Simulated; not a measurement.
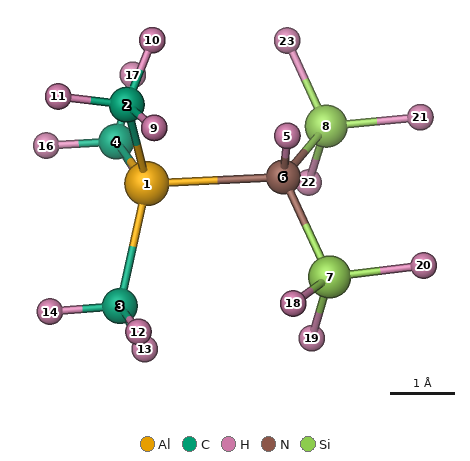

**Figure 1.** The starting structure (ball-and-stick view, seen at a tilt; atoms are numbered from 1 in the order of the input). Sticks mark near contacts. Bond lengths as drawn: Al–C 1.98 Å, Al–N 2.14 Å, C–H 1.09 to 1.10 Å, H–N 1.02 Å, H–Si 1.48 to 1.49 Å and N–Si 1.78 Å.

Nudged elastic band of C₃H₁₆AlNSi₂

- system: C₃H₁₆AlNSi₂
- method: RKS PBE0-D4/def2-SVP

Figures and captions count atoms from 1; the log counts them from 0 in places.

### The input
```yaml
crystal:
  periodic: [false, false, false]
  atoms:
    - {symbol: Al, position_ang: [-0.046723, -0.946062, 0.253167]}
    - {symbol: C, position_ang: [1.693972, -1.483555, 1.030961]}
    - {symbol: C, position_ang: [-0.504384, -1.688469, -1.524474]}
    - {symbol: C, position_ang: [-1.586334, -0.825265, 1.492374]}
    - {symbol: H, position_ang: [1.456326, 1.019285, 0.226578]}
    - {symbol: N, position_ang: [0.502782, 1.083811, -0.130521]}
    - {symbol: Si, position_ang: [0.560478, 1.433524, -1.877088]}
    - {symbol: Si, position_ang: [-0.420557, 2.220688, 0.884880]}
    - {symbol: H, position_ang: [2.529154, -1.378915, 0.327427]}
    - {symbol: H, position_ang: [1.953060, -0.918519, 1.934865]}
    - {symbol: H, position_ang: [1.679896, -2.538168, 1.327976]}
    - {symbol: H, position_ang: [0.317085, -1.728379, -2.245952]}
    - {symbol: H, position_ang: [-1.355499, -1.202840, -2.012699]}
    - {symbol: H, position_ang: [-0.809842, -2.729268, -1.355198]}
    - {symbol: H, position_ang: [-2.462764, -0.316908, 1.077595]}
    - {symbol: H, position_ang: [-1.904545, -1.856965, 1.691208]}
    - {symbol: H, position_ang: [-1.373253, -0.381317, 2.469313]}
    - {symbol: H, position_ang: [1.494294, 0.485616, -2.518291]}
    - {symbol: H, position_ang: [-0.818926, 1.329508, -2.394955]}
    - {symbol: H, position_ang: [1.055560, 2.822979, -2.067127]}
    - {symbol: H, position_ang: [0.095643, 3.595299, 0.648790]}
    - {symbol: H, position_ang: [-1.832907, 2.147423, 0.458589]}
    - {symbol: H, position_ang: [-0.222519, 1.856597, 2.302581]}
basis:
  gaussian: {orbitals: def2-SVP}
hamiltonian: {xc: pbe0, dispersion: d4}
neb:
  images: 5
  climbing: true
  max_iterations: 40
  initial_path: idpp
  final_atoms:
    - {symbol: Al, position_ang: [-0.772900, -0.487387, -0.143648]}
    - {symbol: C, position_ang: [1.908312, -1.346916, 1.110065]}
    - {symbol: C, position_ang: [-0.612073, -1.742444, -1.627281]}
    - {symbol: C, position_ang: [-1.627679, -0.862740, 1.567098]}
    - {symbol: H, position_ang: [1.768364, -0.356089, 0.670938]}
    - {symbol: N, position_ang: [-0.239237, 1.223149, -0.449570]}
    - {symbol: Si, position_ang: [0.505936, 1.607884, -1.960764]}
    - {symbol: Si, position_ang: [-0.418265, 2.390749, 0.812163]}
    - {symbol: H, position_ang: [2.954090, -1.627717, 0.989228]}
    - {symbol: H, position_ang: [1.650636, -1.316794, 2.167352]}
    - {symbol: H, position_ang: [1.294539, -2.095341, 0.603571]}
    - {symbol: H, position_ang: [0.348513, -1.654718, -2.143709]}
    - {symbol: H, position_ang: [-1.388800, -1.558949, -2.377419]}
    - {symbol: H, position_ang: [-0.720589, -2.779324, -1.296808]}
    - {symbol: H, position_ang: [-2.674853, -0.541477, 1.556609]}
    - {symbol: H, position_ang: [-1.620248, -1.932374, 1.794567]}
    - {symbol: H, position_ang: [-1.147220, -0.339964, 2.399122]}
    - {symbol: H, position_ang: [1.824140, 0.925309, -2.113385]}
    - {symbol: H, position_ang: [-0.342169, 1.172498, -3.104543]}
    - {symbol: H, position_ang: [0.731859, 3.073823, -2.067305]}
    - {symbol: H, position_ang: [-0.102360, 3.752515, 0.305184]}
    - {symbol: H, position_ang: [-1.808246, 2.391682, 1.346104]}
    - {symbol: H, position_ang: [0.488253, 2.104725, 1.962430]}
```

Run as:
```bash
dft run in.yaml --threads 4 --pin off --events-out ev --progress --plain --max-ram 63488MiB --backend cuda --devices 0, --max-vram 37GiB
```

### Output
```
Functional definition: PBE0
  name "PBE0"
  cite "Adamo & Barone, J. Chem. Phys. 110, 6158 (1999) doi:10.1063/1.478522"
  cite "Perdew, Burke & Ernzerhof, Phys. Rev. Lett. 77, 3865 (1996) doi:10.1103/PhysRevLett.77.3865"
  parent pbe
  parameter a = 0.25
  parameter kappa = 0.804
  parameter beta = 0.06672455060314922
  exchange = (1 - a)*pbe_x(kappa = kappa, mu = beta*pi^2/3) + a*exact_x
  correlation = pbe_c(beta = beta)
2031 factors; integrals over basis functions are off by at most 5.9e-4 eV
mean field evaluation 1: about -27173.8187 eV, gradient 8.3e1 eV
mean field evaluation 2: about -27166.5045 eV, gradient 9.5e1 eV
mean field evaluation 4: about -27189.6259 eV, gradient 4.8e0 eV
mean field evaluation 8: about -27189.6935 eV, gradient 1.0e-1 eV
mean field evaluation 16: about -27189.6935 eV, gradient 8.3e-6 eV
mean field -27189.69348041 eV, -999.2028055689 hartree, gradient 8.3e-6 eV, S^2 0.000000; 0 other end points of the search recorded, 0 dependent functions left out
the calculation of the forces begins
reference -27189.69351691 eV, -999.2028069101 hartree; 41, 41 occupied and 149, 149 virtual orbitals, 2031 factors
2031 factors; integrals over basis functions are off by at most 1.1e-3 eV
mean field evaluation 32: about -27190.1952 eV, gradient 6.3e-5 eV
mean field -27190.19522126 eV, -999.2212442049 hartree, gradient 6.3e-5 eV, S^2 0.000000; 0 other end points of the search recorded, 0 dependent functions left out
[... from here on the field's lines of each further geometry are left out, up to the last ...]
WARN: NEB end point (image 0): max|allowed force component| = 2.869e-1 eV/Å (the criterion of neb.relax_end_points is 1.000e-2). That is over neb.f_tol: it is no minimum, so the barrier can be far off. Relax it first
WARN: NEB end point (image 6): max|allowed force component| = 3.255e-1 eV/Å (the criterion of neb.relax_end_points is 1.000e-2). That is over neb.f_tol: it is no minimum, so the barrier can be far off. Relax it first
NEB iter   1: max|band force component| = 3.913e0 eV/Å  barrier→ = 2.9464 eV  barrier← = 3.4145 eV  Δτ_max = 0.2000 Å  (183 SCF iters)
NEB iter   2: max|band force component| = 3.082e0 eV/Å  barrier→ = 1.6503 eV  barrier← = 2.1184 eV  Δτ_max = 0.2000 Å  (142 SCF iters)
NEB iter   3: max|band force component| = 8.870e0 eV/Å  barrier→ = 0.7307 eV  barrier← = 1.1988 eV  Δτ_max = 0.1037 Å  (143 SCF iters)
NEB iter   4: max|band force component| = 1.781e0 eV/Å  barrier→ = 0.5437 eV  barrier← = 1.0118 eV  Δτ_max = 0.1626 Å  (139 SCF iters)
NEB iter   5: max|band force component| = 6.677e-1 eV/Å  barrier→ = 0.4382 eV  barrier← = 0.9063 eV  Δτ_max = 0.1453 Å  (135 SCF iters)
NEB iter   6: max|band force component| = 5.352e-1 eV/Å  barrier→ = 0.3400 eV  barrier← = 0.8080 eV  CI = image 2  Δτ_max = 0.2000 Å  (135 SCF iters)
NEB iter   7: max|band force component| = 1.182e0 eV/Å  barrier→ = 0.6652 eV  barrier← = 1.1333 eV  CI = image 2  Δτ_max = 0.1014 Å  (130 SCF iters)
NEB iter   8: max|band force component| = 4.970e-1 eV/Å  barrier→ = 0.7419 eV  barrier← = 1.2100 eV  CI = image 2  Δτ_max = 0.1027 Å  (130 SCF iters)
NEB iter   9: max|band force component| = 8.103e-1 eV/Å  barrier→ = 0.8286 eV  barrier← = 1.2967 eV  CI = image 2  Δτ_max = 0.0500 Å  (128 SCF iters)
NEB iter  10: max|band force component| = 2.851e-1 eV/Å  barrier→ = 0.7890 eV  barrier← = 1.2571 eV  CI = image 2  Δτ_max = 0.0438 Å  (124 SCF iters)
NEB iter  11: max|band force component| = 8.239e-2 eV/Å  barrier→ = 0.7810 eV  barrier← = 1.2491 eV  CI = image 2  Δτ_max = 0.0260 Å  (126 SCF iters)
the calculation of the forces begins
reference -27189.02414285 eV, -999.1782078672 hartree; 41, 41 occupied and 149, 149 virtual orbitals, 2031 factors
these checks for a lower state are left out or cut short: stability, starts, cluster_reference, orbital_swaps, neighbouring_geometries, increment
2031 factors; integrals over basis functions are off by at most 9.6e-4 eV
mean field evaluation 768: about -27189.6662 eV, gradient 2.0e0 eV
mean field -27189.69946226 eV, -999.2030253979 hartree, gradient 2.7e-6 eV, S^2 0.000000; 0 other end points of the search recorded, 0 dependent functions left out
the calculation of the forces begins
reference -27189.69950159 eV, -999.2030268430 hartree; 41, 41 occupied and 149, 149 virtual orbitals, 2031 factors
NEB iter  12: max|band force component| = 4.061e-2 eV/Å  barrier→ = 0.7788 eV  barrier← = 1.2469 eV  CI = image 2  CI's point: of a kind that is not told: the force calls were inconclusive, a negative curvature could not be distinguished from the path's own, the only one lies far off the path, or fixed occupations may fill a level only in part  Δτ_max = 0.0000 Å  (886 SCF iters)
```

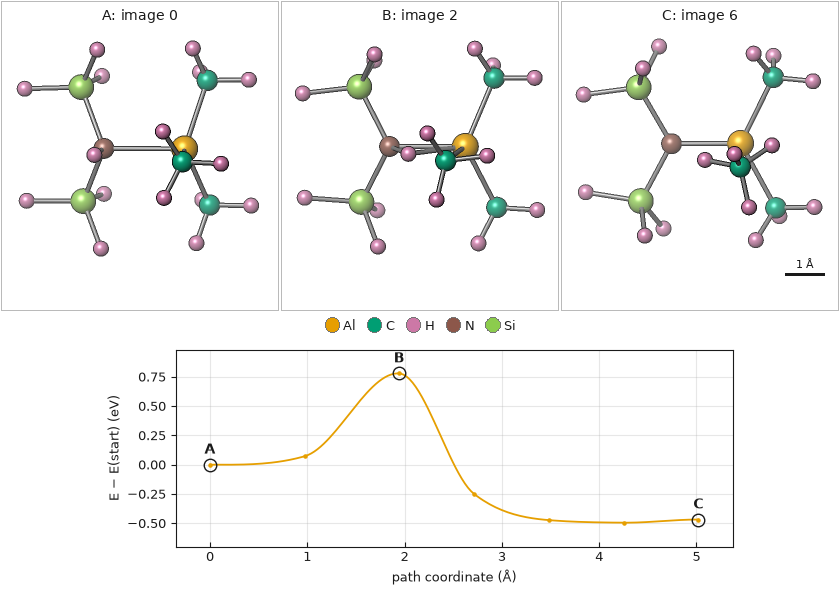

**Figure 2.** Images of the last band (counted from 0; ball-and-stick, seen at a tilt) above the energy along the path; the line is a cubic interpolation that uses the forces. The highest image is number 2, 0.779 eV above the start and 1.247 eV above the end (the climbing image); the end lies 0.468 eV below the start. The path is 5.02 Å long. The band converged in 12 iterations. The end points carry forces over 0.1 eV/Å, so they aren't fully relaxed minima and the barriers are approximate.

```
WARN: NEB end point (image 6): the path dips 0.027003 eV below it before the top, so the barrier from the dip is that much higher. The path crosses a lower well, or the end point is a saddle point, which neb.relax_end_points tests for
Total energy: -27189.48679747 eV, -999.1952101111 hartree
Atom 0 at    -0.362249    -0.833835     0.120144 Å, force     0.005882     0.017035    -0.010361 eV/Å
Atom 1 at     1.641184    -1.010997     0.876947 Å, force     0.010305     0.056033    -0.016741 eV/Å
Atom 2 at    -0.564510    -1.859054    -1.537944 Å, force     0.001217    -0.006764     0.002288 eV/Å
Atom 3 at    -1.636367    -0.946874     1.604447 Å, force     0.003764    -0.009901     0.004154 eV/Å
Atom 4 at     1.092634     0.214463     0.308561 Å, force     0.037986    -0.058645     0.041234 eV/Å
Atom 5 at     0.243253     1.039035    -0.225298 Å, force    -0.031092     0.028015    -0.016920 eV/Å
Atom 6 at     0.655929     1.456820    -1.889838 Å, force     0.004981    -0.022815     0.003297 eV/Å
Atom 7 at    -0.306675     2.278607     0.904973 Å, force     0.001459    -0.017114     0.005653 eV/Å
Atom 8 at     2.563586    -0.980208     0.275547 Å, force    -0.007273    -0.015968    -0.002631 eV/Å
Atom 9 at     1.867853    -0.672893     1.899645 Å, force    -0.005135    -0.012097     0.000760 eV/Å
Atom 10 at     1.392882    -2.088565     0.958280 Å, force    -0.003971     0.002790     0.003281 eV/Å
Atom 11 at     0.302183    -1.789052    -2.215052 Å, force    -0.001978     0.000253     0.000150 eV/Å
Atom 12 at    -1.452345    -1.534473    -2.107323 Å, force     0.001519     0.001653     0.001437 eV/Å
Atom 13 at    -0.711694    -2.929660    -1.312902 Å, force    -0.001569     0.001783    -0.001396 eV/Å
Atom 14 at    -2.627492    -0.557179     1.315534 Å, force     0.001286     0.001575    -0.002082 eV/Å
Atom 15 at    -1.788051    -1.999479     1.900178 Å, force    -0.002251     0.002981     0.000360 eV/Å
Atom 16 at    -1.319624    -0.401199     2.507881 Å, force    -0.002344     0.000217    -0.001650 eV/Å
Atom 17 at     1.683318     0.487813    -2.374969 Å, force     0.001962     0.000430     0.002340 eV/Å
Atom 18 at    -0.536866     1.388560    -2.786565 Å, force    -0.000950     0.013772     0.000407 eV/Å
Atom 19 at     1.224399     2.837952    -1.943229 Å, force    -0.010148     0.004100    -0.003749 eV/Å
Atom 20 at     0.345227     3.585003     0.585920 Å, force    -0.005900     0.003532    -0.003122 eV/Å
Atom 21 at    -1.789316     2.452984     0.850025 Å, force     0.000822     0.009143    -0.005188 eV/Å
Atom 22 at     0.082738     1.862330     2.285035 Å, force     0.001429    -0.000007    -0.001523 eV/Å
Dipole moment:     0.148871     0.050551     0.031903 e Å
```

### The last band as extended XYZ (Å, eV, eV/Å)
```
23
Properties=species:S:1:pos:R:3:forces:R:3 image=0 energy=-27190.26558
Al   -0.0467   -0.9461    0.2532   -0.0023  -0.0509   0.0137
C     1.6940   -1.4836    1.0310   -0.2068   0.0962  -0.1013
C    -0.5044   -1.6885   -1.5245    0.0698   0.1262   0.2122
C    -1.5863   -0.8253    1.4924    0.2021   0.0207  -0.1573
H     1.4563    1.0193    0.2266    0.2285  -0.0130   0.0849
N     0.5028    1.0838   -0.1305   -0.0169  -0.2266   0.0583
Si    0.5605    1.4335   -1.8771    0.0215   0.0148  -0.2869
Si   -0.4206    2.2207    0.8849   -0.1495   0.1519   0.1940
H     2.5292   -1.3789    0.3274    0.2151   0.0171  -0.1784
H     1.9531   -0.9185    1.9349    0.0667   0.1357   0.2356
H     1.6799   -2.5382    1.3280   -0.0062  -0.2733   0.0760
H     0.3171   -1.7284   -2.2460    0.2137  -0.0220  -0.1948
H    -1.3555   -1.2028   -2.0127   -0.2284   0.1169  -0.1309
H    -0.8098   -2.7293   -1.3552   -0.0737  -0.2522   0.0431
H    -2.4628   -0.3169    1.0776   -0.2375   0.1249  -0.1052
H    -1.9045   -1.8570    1.6912   -0.0757  -0.2512   0.0472
H    -1.3733   -0.3813    2.4693    0.0492   0.1090   0.2646
H     1.4943    0.4856   -2.5183    0.0980  -0.0868  -0.0705
H    -0.8189    1.3295   -2.3950   -0.1409   0.0016  -0.0678
H     1.0556    2.8230   -2.0671    0.0504   0.1388  -0.0192
H     0.0956    3.5953    0.6488    0.0523   0.1376  -0.0229
H    -1.8329    2.1474    0.4586   -0.1509   0.0101  -0.0393
H    -0.2225    1.8566    2.3026    0.0213  -0.0257   0.1451
23
Properties=species:S:1:pos:R:3:forces:R:3 image=2 energy=-27189.48676
Al   -0.3622   -0.8338    0.1201    0.0059   0.0170  -0.0104
C     1.6412   -1.0110    0.8769    0.0103   0.0560  -0.0167
C    -0.5645   -1.8591   -1.5379    0.0012  -0.0068   0.0023
C    -1.6364   -0.9469    1.6044    0.0038  -0.0099   0.0042
H     1.0926    0.2145    0.3086    0.0380  -0.0586   0.0412
N     0.2433    1.0390   -0.2253   -0.0311   0.0280  -0.0169
Si    0.6559    1.4568   -1.8898    0.0050  -0.0228   0.0033
Si   -0.3067    2.2786    0.9050    0.0015  -0.0171   0.0057
H     2.5636   -0.9802    0.2755   -0.0073  -0.0160  -0.0026
H     1.8679   -0.6729    1.8996   -0.0051  -0.0121   0.0008
H     1.3929   -2.0886    0.9583   -0.0040   0.0028   0.0033
H     0.3022   -1.7891   -2.2151   -0.0020   0.0003   0.0001
H    -1.4523   -1.5345   -2.1073    0.0015   0.0017   0.0014
H    -0.7117   -2.9297   -1.3129   -0.0016   0.0018  -0.0014
H    -2.6275   -0.5572    1.3155    0.0013   0.0016  -0.0021
H    -1.7881   -1.9995    1.9002   -0.0023   0.0030   0.0004
H    -1.3196   -0.4012    2.5079   -0.0023   0.0002  -0.0016
H     1.6833    0.4878   -2.3750    0.0020   0.0004   0.0023
H    -0.5369    1.3886   -2.7866   -0.0009   0.0138   0.0004
H     1.2244    2.8380   -1.9432   -0.0101   0.0041  -0.0037
H     0.3452    3.5850    0.5859   -0.0059   0.0035  -0.0031
H    -1.7893    2.4530    0.8500    0.0008   0.0091  -0.0052
H     0.0827    1.8623    2.2850    0.0014   0.0000  -0.0015
23
Properties=species:S:1:pos:R:3:forces:R:3 image=3 energy=-27190.51491
Al   -0.5374   -0.6628    0.0113   -0.1633   0.1673  -0.1100
C     1.8262   -0.9928    0.9338    0.1762  -0.0012   0.0489
C    -0.5622   -1.8678   -1.5255   -0.0083   0.0001   0.0018
C    -1.6173   -0.9427    1.6149    0.0014  -0.0031  -0.0075
H     1.3244   -0.1040    0.4883    0.2178  -0.3106   0.1824
N    -0.0287    1.0943   -0.3392   -0.2481   0.0537  -0.0977
Si    0.5687    1.4764   -1.9286   -0.0564   0.0021  -0.0222
Si   -0.3816    2.3065    0.8589   -0.0591   0.0087  -0.0250
H     2.7513   -1.0909    0.3560    0.1592  -0.1204   0.0817
H     2.0190   -0.7393    1.9813    0.1194  -0.0820   0.0782
H     1.2976   -1.9597    0.8931   -0.1128   0.1141  -0.0651
H     0.3118   -1.7921   -2.1914    0.0114   0.0101   0.0154
H    -1.4446   -1.5897   -2.1302    0.0071  -0.0323  -0.0436
H    -0.6902   -2.9283   -1.2534    0.0100   0.0164   0.0315
H    -2.6315   -0.5719    1.3787   -0.0199  -0.0040   0.0456
H    -1.7290   -2.0036    1.8926    0.0319   0.0019  -0.0256
H    -1.2816   -0.3924    2.5078    0.0222   0.0035  -0.0099
H     1.6342    0.5049   -2.3484   -0.0224   0.0199   0.0411
H    -0.5285    1.3955   -2.9406    0.0286   0.0404  -0.1383
H     1.1650    2.8480   -1.9615   -0.0332   0.0135   0.0049
H     0.3053    3.5953    0.5349   -0.0184   0.0040  -0.0267
H    -1.8541    2.5481    0.9487   -0.0495   0.1044   0.0915
H     0.0833    1.8692    2.2184    0.0063  -0.0066  -0.0515
23
Properties=species:S:1:pos:R:3:forces:R:3 image=4 energy=-27190.73876
Al   -0.7070   -0.5725   -0.0717   -0.0152   0.0220  -0.0122
C     1.9610   -1.1142    1.0195    0.0212  -0.0079   0.0054
C    -0.5872   -1.8550   -1.5398   -0.0047   0.0010  -0.0014
C    -1.6283   -0.9121    1.6163   -0.0036   0.0006  -0.0023
H     1.5545   -0.1843    0.5918    0.0184  -0.0095   0.0111
N    -0.2101    1.1578   -0.4256   -0.0208  -0.0033  -0.0061
Si    0.4857    1.5286   -1.9835   -0.0056   0.0019  -0.0049
Si   -0.4557    2.3703    0.8066   -0.0093   0.0046  -0.0020
H     2.9008   -1.3390    0.5000    0.0158  -0.0295   0.0193
H     2.1366   -0.9552    2.0904    0.0135  -0.0271   0.0112
H     1.2782   -1.9677    0.8903   -0.0107  -0.0043  -0.0005
H     0.3408   -1.7703   -2.1276    0.0049   0.0045   0.0071
H    -1.4229   -1.6861   -2.2420    0.0046  -0.0093  -0.0133
H    -0.6717   -2.8966   -1.1890    0.0025   0.0043   0.0032
H    -2.6761   -0.5722    1.5346   -0.0043  -0.0008   0.0160
H    -1.6601   -1.9860    1.8622    0.0053   0.0025  -0.0030
H    -1.1904   -0.3808    2.4765    0.0102   0.0013  -0.0047
H     1.6054    0.5840   -2.3029   -0.0011   0.0108   0.0047
H    -0.5154    1.4110   -3.0911    0.0043   0.0053  -0.0170
H     1.0355    2.9190   -1.9896   -0.0139   0.0083  -0.0026
H     0.2098    3.6508    0.4156   -0.0099   0.0054  -0.0098
H    -1.9084    2.6462    1.0439   -0.0056   0.0123   0.0120
H     0.1249    1.9242    2.1151    0.0041   0.0070  -0.0102
23
Properties=species:S:1:pos:R:3:forces:R:3 image=6 energy=-27190.73366
Al   -0.7742   -0.4921   -0.1180   -0.0670  -0.1818   0.0301
C     1.9325   -1.3176    1.1033   -0.0115   0.0087  -0.0260
C    -0.6384   -1.7798   -1.5759   -0.0052   0.1624   0.2021
C    -1.5954   -0.8309    1.6167    0.1295   0.0341  -0.2263
H     1.7817   -0.3372    0.6449   -0.0624   0.2470  -0.1177
N    -0.2509    1.2123   -0.4722   -0.0764  -0.2157   0.0420
Si    0.4645    1.5646   -2.0055    0.1444   0.0298  -0.3255
Si   -0.4088    2.4075    0.7663   -0.0439   0.2120   0.2820
H     2.9765   -1.5989    0.9689    0.2800  -0.0746  -0.0322
H     1.6949   -1.2644    2.1644   -0.0667   0.0145   0.2927
H     1.3111   -2.0785    0.6255   -0.1580  -0.1850  -0.1194
H     0.3119   -1.7016   -2.1124    0.2535   0.0189  -0.1496
H    -1.4297   -1.6148   -2.3151   -0.2098   0.0447  -0.1928
H    -0.7380   -2.8092   -1.2204   -0.0291  -0.2742   0.0904
H    -2.6434   -0.5121    1.6190   -0.2744   0.0848  -0.0025
H    -1.5809   -1.8951    1.8679   -0.0004  -0.2818   0.0689
H    -1.1006   -0.2886    2.4275    0.1295   0.1472   0.2253
H     1.7813    0.8816   -2.1679    0.1385  -0.0585  -0.0317
H    -0.4041    1.1019   -3.1229   -0.0779  -0.0355  -0.1296
H     0.6846    3.0283   -2.1491    0.0251   0.1473  -0.0240
H    -0.1061    3.7582    0.2231    0.0273   0.1419  -0.0468
H    -1.7884    2.4174    1.3265   -0.1374   0.0213   0.0665
H     0.5201    2.1492    1.9052    0.0925  -0.0077   0.1241
```

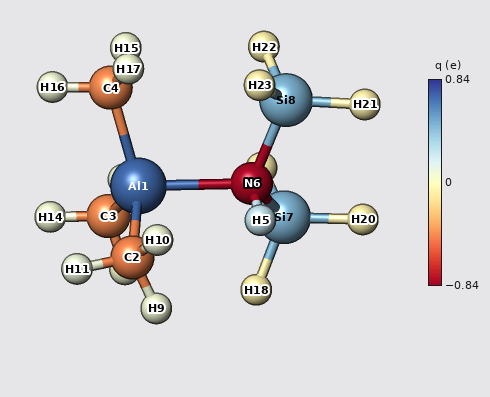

**Figure 3.** Mulliken charges, as the colour of each atom (ball-and-stick view, seen at a tilt; atoms are numbered from 1 in the order of the input). By element: Al +0.69, C −0.43 to −0.42, H −0.07 to +0.25, N −0.80 and Si +0.46 e.

### Key numbers

- outcome: converged
- highest image above the start: 0.779 eV
- highest image above the end: 1.247 eV
- dipole moment (one image of the band): 0.77 D
- hardware: 4 CPU threads and a GPU, shared host
- wall time: 1.7 min (CPU time 3.2 min)
- peak memory: 1.3 GiB

Hardware used: one NVIDIA H100 GPU, with 4 threads of AMD EPYC 7R13. The machine and GPU were shared, and the program was a development build.
